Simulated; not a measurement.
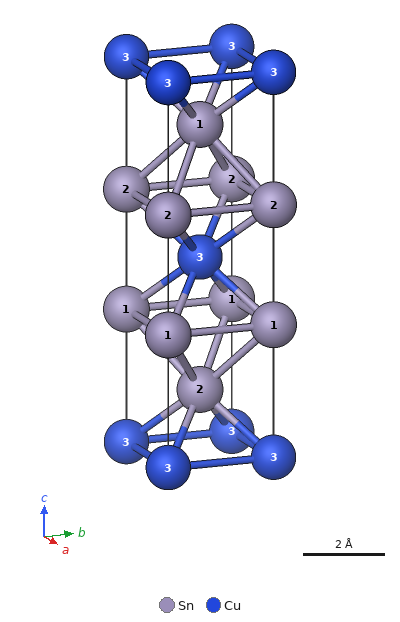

Fig. 1: The input geometry (ball-and-stick view of the cell 2 times as large as that of the calculation, set on its symmetry axes, seen slightly off an axis; atoms are numbered from 1 in the order of the input). An atom can appear more than once, as a periodic image.

# CuSn2: geometry relaxation (part 1 of 2)

The run: geometry relaxation of CuSn2 (3 atoms in the cell). Method and program: DFT PBEsol, scalar-relativistic, plane waves, PAW, no spin polarisation.

The structure was made by swapping elements on the sites of another compound; it need not be a known phase. It belongs to a series of runs on one base structure; here: Hf -> Sn on all its sites, cell and atoms relaxed. Figures and captions count atoms from 1; the log counts them from 0 in places.

Input file:
```yaml
crystal:
  lattice:
    - [-1.4048594781, 1.4048594781, 4.9266864278]
    - [1.4048594781, -1.4048594781, 4.9266864278]
    - [1.4048594781, 1.4048594781, -4.9266864278]
  atoms:
    - { symbol: Sn, position: [0.3442261509, 0.3442261509, 0.0] }
    - { symbol: Sn, position: [0.6557738491, 0.6557738491, 0.0] }
    - { symbol: Cu, position: [0.0, 0.0, 0.0] }
basis:
  ecutwfc: 420
kpoints:
  mp_grid: { grid: [10, 10, 10] }
hamiltonian:
  xc: pbesol
scf:
  occupations: { method: gaussian, width: 0.1 }
output:
  forces: true
  stress: true
  eigenvalues: true
relax:
  adjacent_minimum: "off"
  f_tol: 0.05
  max_steps: 60
  cell: { stress_tol: 0.5 }
```

Machine: 1 thread of Intel Xeon (Granite Rapids), 16 GiB of memory available, shared host.

Launched with:
```bash
dft run input.yaml --threads 1 --pin off --max-ram 2560MiB --backend cpu --events-out ev --progress --plain --runs-dir out
```

Output:
```
basis.fft_grid_basis auto: the FFT boxes are laid along the combinations [[1, 0, 1], [0, 1, 1], [0, 0, 1]] of the cell's own vectors, 2.810, 2.810 and 5.312 Å long. The dense box has 20×20×36 points. Along the cell's own vectors, as sized, it would have 36×36×36, 3.24 times as many. Of the 16 symmetry operations that the crystal satisfies within crystal.symmetry.tolerance (time reversal apart; of a slab, those that keep its plane) the dense box along the cell's own vectors carries 16, and the one as laid loses 12 of those. basis.fft_grid_basis: typed keeps the cell's own vectors: state it where this run's energies or levels are differenced outside the engine with another run's, or held beside a run that keeps those vectors.
Engine: dft, x86_64-unknown-linux-gnu
Pseudopotentials: kind: paw
Pseudopotential: Sn, paw, valence charge 14, recommended cutoff 420 eV (normal), Sn.paw
Pseudopotential: Cu, paw, valence charge 19, recommended cutoff 420 eV (normal), Cu.paw
Functional definition: PBEsol
  exchange = pbesol_x
  correlation = pbesol_c
Crystal: 3 atoms, lattice volume = 38.894 Å³
Basis set: ecut = 420 eV, 765 PW (Γ), FFT grids on a1+a3, a2+a3, a3, exchange–correlation on 40×40×72 points (8 copies of the dense FFT grid, shifted against one another)
Bands: 29, of which v1, the nominal top of the filled ones, is band 24 counted from 1 (23 counted from 0)
Symmetry: 16 space group operations
Space group: I4/mmm (ITA 139), of the structure as read, at distance tolerance 3.4e-5 Å
k-points: 102 of 1000
Non-local potential: Sn, projectors of the file, l = 0: 2, l = 1: 2, l = 2: 2, l = 3: 2
Non-local potential: Cu, projectors of the file, l = 0: 3, l = 1: 2, l = 2: 3, l = 3: 1
PAW form: soft (Blöchl's): semilocal exchange-correlation on the pseudo side does not see the compensation charge
PAW frozen core: Sn, regenerated for the run's functional, and the local potential with it (the file was generated under x = pbe(κ = 0.804, μ = 0.2195149727645171), c = pbe(β = 0.06672455060314922))
PAW frozen core: Cu, regenerated for the run's functional, and the local potential with it (the file was generated under x = pbe(κ = 0.804, μ = 0.2195149727645171), c = pbe(β = 0.06672455060314922))
PAW one-centre angular grid: Sn, 590 points (default); XC on 64 Gauss nodes
PAW one-centre angular grid: Cu, 590 points (default); XC on 64 Gauss nodes
Initial density: superposition of atomic densities (neutral atoms: chi_scale 0, normalization atom), corrected by the library's trained network
Initial wavefunctions: pseudopotential atomic-orbital guess
Functional: x = pbesol(κ = 0.804, μ = 0.12345679012345678), c = pbesol(β = 0.046)
SCF iter   1: F=—  HF=-18483.060195 eV  |F-HF|=—  |Δ(HF+E_count)|=         —  Δρ=1.48e-2  dr2=5.41e-2  ethr=1.77e-3  ⟨swp⟩=6.8  Hψ=12851  notcnv=0
preconditioner: auto → Kerker (q_TF=auto, 2.816 Å⁻¹)  [metal: Δε(μ)=0.025 eV  Ē_g=19.706 eV  σ=0.100 eV  W_gap=0.14  n_scr=12 (ndim 8)  ℏωp=37.2 eV  f_vac=0.000  D(μ)=1.21/eV (n_scr^D=10)]
SCF iter   2: F=—  HF=-18483.054420 eV  |F-HF|=—  |Δ(HF+E_count)|=   5.77e-3  Δρ=1.05e-2  dr2=2.23e-2  ethr=1.15e-4  ⟨swp⟩=2.0  Hψ=6520  notcnv=0  defer=110
SCF iter   3: F=—  HF=-18483.047544 eV  |F-HF|=—  |Δ(HF+E_count)|=   6.88e-3  Δρ=3.36e-3  dr2=3.15e-3  ethr=4.75e-5  ⟨swp⟩=2.0  Hψ=5545  notcnv=0  defer=110
SCF iter   4: F=—  HF=-18483.046558 eV  |F-HF|=—  |Δ(HF+E_count)|=   9.86e-4  Δρ=8.81e-4  dr2=1.92e-4  ethr=6.69e-6  ⟨swp⟩=2.4  Hψ=4642  notcnv=0  defer=110
SCF iter   5: F=—  HF=-18483.046536 eV  |F-HF|=—  |Δ(HF+E_count)|=   2.18e-5  Δρ=4.38e-4  dr2=4.45e-5  ethr=4.09e-7  ⟨swp⟩=2.4  Hψ=4917  notcnv=0  defer=110
SCF iter   6: F=—  HF=-18483.046516 eV  |F-HF|=—  |Δ(HF+E_count)|=   2.05e-5  Δρ=7.83e-5  dr2=1.48e-6  ethr=9.46e-8  ⟨swp⟩=2.0  Hψ=3447  notcnv=0  defer=110
SCF iter   7: F=—  HF=-18483.046516 eV  |F-HF|=—  |Δ(HF+E_count)|=   6.09e-7  Δρ=4.59e-5  dr2=7.13e-7  ethr=3.16e-9  ⟨swp⟩=2.1  Hψ=3351  notcnv=0  defer=112
SCF iter   8: F=-18483.046516 eV  HF=-18483.046516 eV  |F-HF|=1.67e-8  |Δ(HF+E_count)|=   1.15e-7  Δρ=4.64e-6  dr2=9.98e-9  ethr=2.13e-10  ⟨swp⟩=7.8  Hψ=14077  notcnv=0
SCF 1 converged in 8 iterations: F = -18483.046516 eV  dr2 = 9.98e-9
  greatest PAW one-centre occupation: 1.000 electrons in one spin orbital (limit 2), on the Cu atom at site 2 (counted from 0), in its partial waves of l = 0
relax step   1: F+E_penalty+E_count = -18483.04651618 eV  Δ(F+E_penalty+E_count) = +0.000e0 eV  max|allowed force component| = 2.495e0 eV/Å  Δτ_max = 0.0000 Å  P = +105.668 GPa  Ω = 38.894 Å³  (8 SCF iters, dr2 threshold 1.00e-7 eV, accepted)
Crystal: 3 atoms, lattice volume = 44.296 Å³
Basis set: ecut = 420 eV, 861 PW (Γ), FFT grids on a1+a3, a2+a3, a3, exchange–correlation on 40×40×72 points (8 copies of the dense FFT grid, shifted against one another)
Initial density: handed on by an earlier stage of this run
Initial wavefunctions: those handed on with the density
iter 1 solved again at ethr=8.23e-4 eV; its pass at ethr=3.10e-3 eV (dr2=3.87e-1 eV) is discarded
SCF iter   1: F=—  HF=-18485.885458 eV  |F-HF|=—  |Δ(HF+E_count)|=         —  Δρ=2.99e-2  dr2=3.84e-1  ethr=8.23e-4  ⟨swp⟩=1.0  Hψ=17429  notcnv=0
preconditioner: auto → Kerker (q_TF=auto, 2.755 Å⁻¹)  [metal: Δε(μ)=0.045 eV  Ē_g=19.013 eV  σ=0.100 eV  W_gap=0.25  n_scr=12 (ndim 8)  ℏωp=34.8 eV  f_vac=0.000  D(μ)=1.05/eV (n_scr^D=2)]
SCF iter   2: F=—  HF=-18485.851881 eV  |F-HF|=—  |Δ(HF+E_count)|=   3.36e-2  Δρ=2.04e-2  dr2=7.54e-2  ethr=8.17e-4  ⟨swp⟩=3.0  Hψ=4658  notcnv=0  defer=1
SCF iter   3: F=—  HF=-18485.823231 eV  |F-HF|=—  |Δ(HF+E_count)|=   2.86e-2  Δρ=7.08e-3  dr2=3.79e-2  ethr=1.60e-4  ⟨swp⟩=2.0  Hψ=6570  notcnv=0  defer=113
SCF iter   4: F=—  HF=-18485.816737 eV  |F-HF|=—  |Δ(HF+E_count)|=   6.49e-3  Δρ=3.14e-3  dr2=3.15e-3  ethr=8.06e-5  ⟨swp⟩=2.0  Hψ=3406  notcnv=0  defer=113
SCF iter   5: F=—  HF=-18485.817263 eV  |F-HF|=—  |Δ(HF+E_count)|=   5.26e-4  Δρ=1.15e-3  dr2=7.50e-4  ethr=6.71e-6  ⟨swp⟩=2.4  Hψ=4598  notcnv=0  defer=113
SCF iter   6: F=—  HF=-18485.817083 eV  |F-HF|=—  |Δ(HF+E_count)|=   1.80e-4  Δρ=7.00e-4  dr2=1.93e-4  ethr=1.60e-6  ⟨swp⟩=2.1  Hψ=4753  notcnv=0  defer=113
SCF iter   7: F=—  HF=-18485.817074 eV  |F-HF|=—  |Δ(HF+E_count)|=   9.44e-6  Δρ=7.61e-5  dr2=3.13e-6  ethr=4.11e-7  ⟨swp⟩=2.0  Hψ=3394  notcnv=0  defer=113
SCF iter   8: F=-18485.817073 eV  HF=-18485.817073 eV  |F-HF|=1.20e-7  |Δ(HF+E_count)|=   7.62e-7  Δρ=1.41e-5  dr2=1.55e-7  ethr=6.38e-10  ⟨swp⟩=7.7  Hψ=15607  notcnv=0
SCF 2 converged in 8 iterations: F = -18485.817073 eV  dr2 = 1.55e-7
[... from here on the iterations of each SCF are left out, up to the last one ...]
relax step   2: F+E_penalty+E_count = -18485.81707268 eV  Δ(F+E_penalty+E_count) = -2.771e0 eV  max|allowed force component| = 3.333e-1 eV/Å  Δτ_max = 0.0590 Å  P = +54.710 GPa  Ω = 44.296 Å³  energy of the carried Pulay correction = -8.095e-3 eV  (8 SCF iters, dr2 threshold 3.00e-7 eV, accepted)
Crystal: 3 atoms, lattice volume = 49.628 Å³
Basis set: ecut = 420 eV, 943 PW (Γ), FFT grids on a1+a3, a2+a3, a3, exchange–correlation on 40×40×72 points (8 copies of the dense FFT grid, shifted against one another)
preconditioner: auto → Kerker (q_TF=auto, 2.704 Å⁻¹)  [metal: Δε(μ)=0.021 eV  Ē_g=18.255 eV  σ=0.100 eV  W_gap=0.12  n_scr=12 (ndim 8)  ℏωp=32.9 eV  f_vac=0.000  D(μ)=1.66/eV (n_scr^D=12)]
SCF 3 converged in 8 iterations: F = -18487.150147 eV  dr2 = 4.65e-8
relax step   3: F+E_penalty+E_count = -18487.15014693 eV  Δ(F+E_penalty+E_count) = -1.333e0 eV  max|allowed force component| = 2.106e-1 eV/Å  Δτ_max = 0.0137 Å  P = +26.752 GPa  Ω = 49.628 Å³  energy of the carried Pulay correction = -1.512e-2 eV  (8 SCF iters, dr2 threshold 3.00e-7 eV, accepted)
Crystal: 3 atoms, lattice volume = 55.192 Å³
Basis set: ecut = 420 eV, 1111 PW (Γ), FFT grids on a1+a3, a2+a3, a3, exchange–correlation on 40×40×72 points (8 copies of the dense FFT grid, shifted against one another)
preconditioner: auto → Kerker (q_TF=auto, 2.656 Å⁻¹)  [metal: Δε(μ)=0.006 eV  Ē_g=17.645 eV  σ=0.100 eV  W_gap=0.03  n_scr=20 (ndim 8)  ℏωp=31.2 eV  f_vac=0.000  D(μ)=2.13/eV (n_scr^D=20)]
SCF 4 converged in 8 iterations: F = -18487.756070 eV  dr2 = 2.44e-8
relax step   4: F+E_penalty+E_count = -18487.75607026 eV  Δ(F+E_penalty+E_count) = -6.059e-1 eV  max|allowed force component| = 1.964e-1 eV/Å  Δτ_max = 0.0155 Å  P = +8.760 GPa  Ω = 55.192 Å³  energy of the carried Pulay correction = -2.162e-2 eV  (8 SCF iters, dr2 threshold 3.00e-7 eV, accepted)
Crystal: 3 atoms, lattice volume = 58.446 Å³
Basis set: ecut = 420 eV, 1143 PW (Γ), FFT grids on a1+a3, a2+a3, a3, exchange–correlation on 40×40×72 points (8 copies of the dense FFT grid, shifted against one another)
preconditioner: auto → Kerker (q_TF=auto, 2.631 Å⁻¹)  [metal: Δε(μ)=0.005 eV  Ē_g=17.308 eV  σ=0.100 eV  W_gap=0.03  n_scr=20 (ndim 8)  ℏωp=30.3 eV  f_vac=0.000  D(μ)=1.80/eV (n_scr^D=12)]
SCF 5 converged in 7 iterations: F = -18487.862083 eV  dr2 = 8.33e-8
relax step   5: F+E_penalty+E_count = -18487.86208309 eV  Δ(F+E_penalty+E_count) = -1.060e-1 eV  max|allowed force component| = 1.917e-1 eV/Å  Δτ_max = 0.0152 Å  P = +0.868 GPa  Ω = 58.446 Å³  energy of the carried Pulay correction = -2.509e-2 eV  (7 SCF iters, dr2 threshold 3.00e-7 eV, accepted)
Crystal: 3 atoms, lattice volume = 58.551 Å³
Basis set: ecut = 420 eV, 1151 PW (Γ), FFT grids on a1+a3, a2+a3, a3, exchange–correlation on 40×40×72 points (8 copies of the dense FFT grid, shifted against one another)
preconditioner: auto → Kerker (q_TF=auto, 2.630 Å⁻¹)  [metal: Δε(μ)=0.007 eV  Ē_g=17.273 eV  σ=0.100 eV  W_gap=0.04  n_scr=20 (ndim 8)  ℏωp=30.3 eV  f_vac=0.000  D(μ)=1.48/eV (n_scr^D=10)]
SCF 6 converged in 6 iterations: F = -18487.868521 eV  dr2 = 1.03e-8
relax step   6: F+E_penalty+E_count = -18487.86852056 eV  Δ(F+E_penalty+E_count) = -6.437e-3 eV  max|allowed force component| = 8.264e-2 eV/Å  Δτ_max = 0.0130 Å  P = +0.655 GPa  Ω = 58.551 Å³  energy of the carried Pulay correction = -2.520e-2 eV  (6 SCF iters, dr2 threshold 3.00e-7 eV, accepted)
Crystal: 3 atoms, lattice volume = 59.092 Å³
preconditioner: auto → Kerker (q_TF=auto, 2.626 Å⁻¹)  [metal: Δε(μ)=0.016 eV  Ē_g=17.246 eV  σ=0.100 eV  W_gap=0.09  n_scr=20 (ndim 8)  ℏωp=30.2 eV  f_vac=0.000  D(μ)=1.46/eV (n_scr^D=10)]
SCF 7 converged in 6 iterations: F = -18487.869488 eV  dr2 = 7.68e-8
relax step   7: F+E_penalty+E_count = -18487.86948756 eV  Δ(F+E_penalty+E_count) = -9.670e-4 eV  max|allowed force component| = 2.491e-3 eV/Å  Δτ_max = 0.0109 Å  P = -0.380 GPa  Ω = 59.092 Å³  energy of the carried Pulay correction = -2.575e-2 eV  (6 SCF iters, dr2 threshold 3.00e-7 eV, accepted)
Crystal: 3 atoms, lattice volume = 58.895 Å³
preconditioner: auto → Kerker (q_TF=auto, 2.628 Å⁻¹)  [metal: Δε(μ)=0.023 eV  Ē_g=17.252 eV  σ=0.100 eV  W_gap=0.13  n_scr=20 (ndim 8)  ℏωp=30.2 eV  f_vac=0.000  D(μ)=1.46/eV (n_scr^D=10)]
SCF 8 converged in 6 iterations: F = -18487.869905 eV  dr2 = 5.36e-9
relax step   8: F+E_penalty+E_count = -18487.86990526 eV  Δ(F+E_penalty+E_count) = -4.177e-4 eV  max|allowed force component| = 4.252e-3 eV/Å  Δτ_max = 0.0005 Å  P = +0.073 GPa  Ω = 58.895 Å³  energy of the carried Pulay correction = -2.555e-2 eV  (6 SCF iters, dr2 threshold 3.00e-7 eV, accepted)
Basis set: ecut = 420 eV, 1151 PW (Γ), FFT grids on a1+a3, a2+a3, a3, exchange–correlation on 48×48×90 points (8 copies of the dense FFT grid, shifted against one another)
Initial wavefunctions: pseudopotential atomic-orbital guess (no wavefunctions were taken with the density)
preconditioner: auto → Kerker (q_TF=auto, 2.628 Å⁻¹)  [metal: Δε(μ)=0.024 eV  Ē_g=17.250 eV  σ=0.100 eV  W_gap=0.13  n_scr=20 (ndim 8)  ℏωp=30.2 eV  f_vac=0.000  D(μ)=1.47/eV (n_scr^D=10)]
SCF 9 converged in 8 iterations: F = -18488.011719 eV  dr2 = 4.73e-10
relax step   9: F+E_penalty+E_count = -18488.01171879 eV  Δ(F+E_penalty+E_count) = -1.418e-1 eV  max|allowed force component| = 9.567e-3 eV/Å  Δτ_max = 0.0000 Å  P = +4.157 GPa  Ω = 58.895 Å³  stress off target by 6.21e0 GPa  SCF on the basis re-selected at this cell (its energy is not comparable with the rows above)  (8 SCF iters)
basis re-selected at this cell: Δ(F+E_penalty+E_count) = -1.418e-1 eV, ΔP = +4.084 GPa vs the last step (what re-selecting the basis moved, of the pressure what is left beyond the Pulay correction that the steps carried, after the strain that the cell walked since its last selection, with what the two solves' SCF thresholds leave and, on support functions, any second-order correction that the steps lacked; it is no measure of the basis error at this ecutwfc). The dense FFT grid was sized anew with the basis: this SCF ran on 24×24×45 points, the steps before it on 20×20×36, so part of this shift can come from that change (see relax.cell in the input reference). This SCF's stress stands 6.21e0 GPa from its target on what of the cell is left free (relax.cell.stress_tol is 5.00e-1 GPa) and its largest allowed force component is 9.57e-3 eV/Å (relax.f_tol is 5.00e-2 eV/Å): not within both, so this SCF does not close the relaxation
Crystal: 3 atoms, lattice volume = 60.818 Å³
Basis set: ecut = 420 eV, 1177 PW (Γ), FFT grids on a1+a3, a2+a3, a3, exchange–correlation on 48×48×90 points (8 copies of the dense FFT grid, shifted against one another)
preconditioner: auto → Kerker (q_TF=auto, 2.614 Å⁻¹)  [metal: Δε(μ)=0.013 eV  Ē_g=17.126 eV  σ=0.100 eV  W_gap=0.07  n_scr=20 (ndim 8)  ℏωp=29.7 eV  f_vac=0.000  D(μ)=1.54/eV (n_scr^D=12)]
SCF 10 converged in 7 iterations: F = -18488.056172 eV  dr2 = 5.08e-8
relax step  10: F+E_penalty+E_count = -18488.05617234 eV  Δ(F+E_penalty+E_count) = -4.445e-2 eV  max|allowed force component| = 3.147e-3 eV/Å  Δτ_max = 0.0137 Å  P = +1.682 GPa  Ω = 60.818 Å³  energy of the carried Pulay correction = -8.278e-4 eV  (7 SCF iters, dr2 threshold 3.00e-7 eV, accepted)
Crystal: 3 atoms, lattice volume = 62.475 Å³
Basis set: ecut = 420 eV, 1217 PW (Γ), FFT grids on a1+a3, a2+a3, a3, exchange–correlation on 48×48×90 points (8 copies of the dense FFT grid, shifted against one another)
preconditioner: auto → Kerker (q_TF=auto, 2.602 Å⁻¹)  [metal: Δε(μ)=0.025 eV  Ē_g=17.024 eV  σ=0.100 eV  W_gap=0.14  n_scr=20 (ndim 8)  ℏωp=29.3 eV  f_vac=0.000  D(μ)=1.20/eV (n_scr^D=2)]
SCF 11 converged in 7 iterations: F = -18488.077835 eV  dr2 = 5.51e-8
relax step  11: F+E_penalty+E_count = -18488.07783510 eV  Δ(F+E_penalty+E_count) = -2.166e-2 eV  max|allowed force component| = 1.430e-2 eV/Å  Δτ_max = 0.0155 Å  P = -0.002 GPa  Ω = 62.475 Å³  energy of the carried Pulay correction = -1.662e-3 eV  (7 SCF iters, dr2 threshold 3.00e-7 eV, accepted)
Crystal: 3 atoms, lattice volume = 62.634 Å³
Basis set: ecut = 420 eV, 1225 PW (Γ), FFT grids on a1+a3, a2+a3, a3, exchange–correlation on 48×48×90 points (8 copies of the dense FFT grid, shifted against one another)
preconditioner: auto → Kerker (q_TF=auto, 2.601 Å⁻¹)  [metal: Δε(μ)=0.050 eV  Ē_g=17.008 eV  σ=0.100 eV  W_gap=0.27  n_scr=20 (ndim 8)  ℏωp=29.3 eV  f_vac=0.000  D(μ)=1.03/eV (n_scr^D=2)]
SCF 12 converged in 6 iterations: F = -18488.082766 eV  dr2 = 4.43e-8
relax step  12: F+E_penalty+E_count = -18488.08276579 eV  Δ(F+E_penalty+E_count) = -4.931e-3 eV  max|allowed force component| = 1.453e-2 eV/Å  Δτ_max = 0.0036 Å  P = -0.039 GPa  Ω = 62.634 Å³  energy of the carried Pulay correction = -1.750e-3 eV  (6 SCF iters, dr2 threshold 3.00e-7 eV, accepted)
Crystal: 3 atoms, lattice volume = 62.692 Å³
Basis set: ecut = 420 eV, 1241 PW (Γ), FFT grids on a1+a3, a2+a3, a3, exchange–correlation on 48×48×90 points (8 copies of the dense FFT grid, shifted against one another)
preconditioner: auto → Kerker (q_TF=auto, 2.600 Å⁻¹)  [metal: Δε(μ)=0.007 eV  Ē_g=17.020 eV  σ=0.100 eV  W_gap=0.04  n_scr=20 (ndim 8)  ℏωp=29.3 eV  f_vac=0.000  D(μ)=1.12/eV (n_scr^D=2)]
SCF 13 converged in 8 iterations: F = -18488.083723 eV  dr2 = 2.72e-10
relax step  13: F+E_penalty+E_count = -18488.08372257 eV  Δ(F+E_penalty+E_count) = -9.568e-4 eV  max|allowed force component| = 2.756e-2 eV/Å  Δτ_max = 0.0013 Å  P = +0.002 GPa  Ω = 62.692 Å³  energy of the carried Pulay correction = -1.784e-3 eV  (8 SCF iters, accepted)
Basis set: ecut = 420 eV, 1241 PW (Γ), FFT grids on a1+a3, a2+a3, a3, exchange–correlation on 48×48×96 points (8 copies of the dense FFT grid, shifted against one another)
iter 1 solved again at ethr=6.51e-8 eV; its pass at ethr=3.10e-3 eV (dr2=3.06e-5 eV) is discarded
SCF iter   1: F=—  HF=-18488.085197 eV  |F-HF|=—  |Δ(HF+E_count)|=         —  Δρ=9.58e-4  dr2=1.44e-5  ethr=6.51e-8  ⟨swp⟩=4.0  Hψ=20637  notcnv=0
preconditioner: auto → Kerker (q_TF=auto, 2.600 Å⁻¹)  [metal: Δε(μ)=0.007 eV  Ē_g=17.018 eV  σ=0.100 eV  W_gap=0.04  n_scr=20 (ndim 8)  ℏωp=29.3 eV  f_vac=0.000  D(μ)=1.12/eV (n_scr^D=2)]
SCF iter   2: F=—  HF=-18488.085612 eV  |F-HF|=—  |Δ(HF+E_count)|=   4.15e-4  Δρ=4.96e-4  dr2=6.64e-6  ethr=3.06e-8  ⟨swp⟩=2.0  Hψ=3519  notcnv=0
SCF iter   3: F=—  HF=-18488.085740 eV  |F-HF|=—  |Δ(HF+E_count)|=   1.28e-4  Δρ=7.01e-5  dr2=1.01e-6  ethr=1.41e-8  ⟨swp⟩=2.0  Hψ=3521  notcnv=0
SCF iter   4: F=—  HF=-18488.085742 eV  |F-HF|=—  |Δ(HF+E_count)|=   1.97e-6  Δρ=4.53e-6  dr2=1.55e-8  ethr=2.14e-9  ⟨swp⟩=2.0  Hψ=5323  notcnv=0
SCF iter   5: F=—  HF=-18488.085742 eV  |F-HF|=—  |Δ(HF+E_count)|=   9.87e-9  Δρ=5.69e-6  dr2=2.09e-9  ethr=3.29e-11  ⟨swp⟩=2.0  Hψ=5345  notcnv=0
SCF iter   6: F=-18488.085742 eV  HF=-18488.085742 eV  |F-HF|=8.00e-11  |Δ(HF+E_count)|=   1.67e-8  Δρ=1.04e-6  dr2=2.85e-10  ethr=4.44e-12  ⟨swp⟩=4.1  Hψ=9107  notcnv=0
SCF 14 converged in 6 iterations: F = -18488.085742 eV  dr2 = 2.85e-10
relax step  14: F+E_penalty+E_count = -18488.08574233 eV  Δ(F+E_penalty+E_count) = -2.020e-3 eV  max|allowed force component| = 2.789e-2 eV/Å  Δτ_max = 0.0000 Å  P = -0.004 GPa  Ω = 62.692 Å³  stress off target by 9.73e-2 GPa  SCF on the basis re-selected at this cell (its energy is not comparable with the rows above)  (6 SCF iters)
```

Time and hardware: the PBEsol cell relaxation behind this (3 atoms in its input) took 59 s (wall time) on one thread of Intel Xeon 6975P-C (Granite Rapids). The machine was shared with other jobs. The program was a development build.
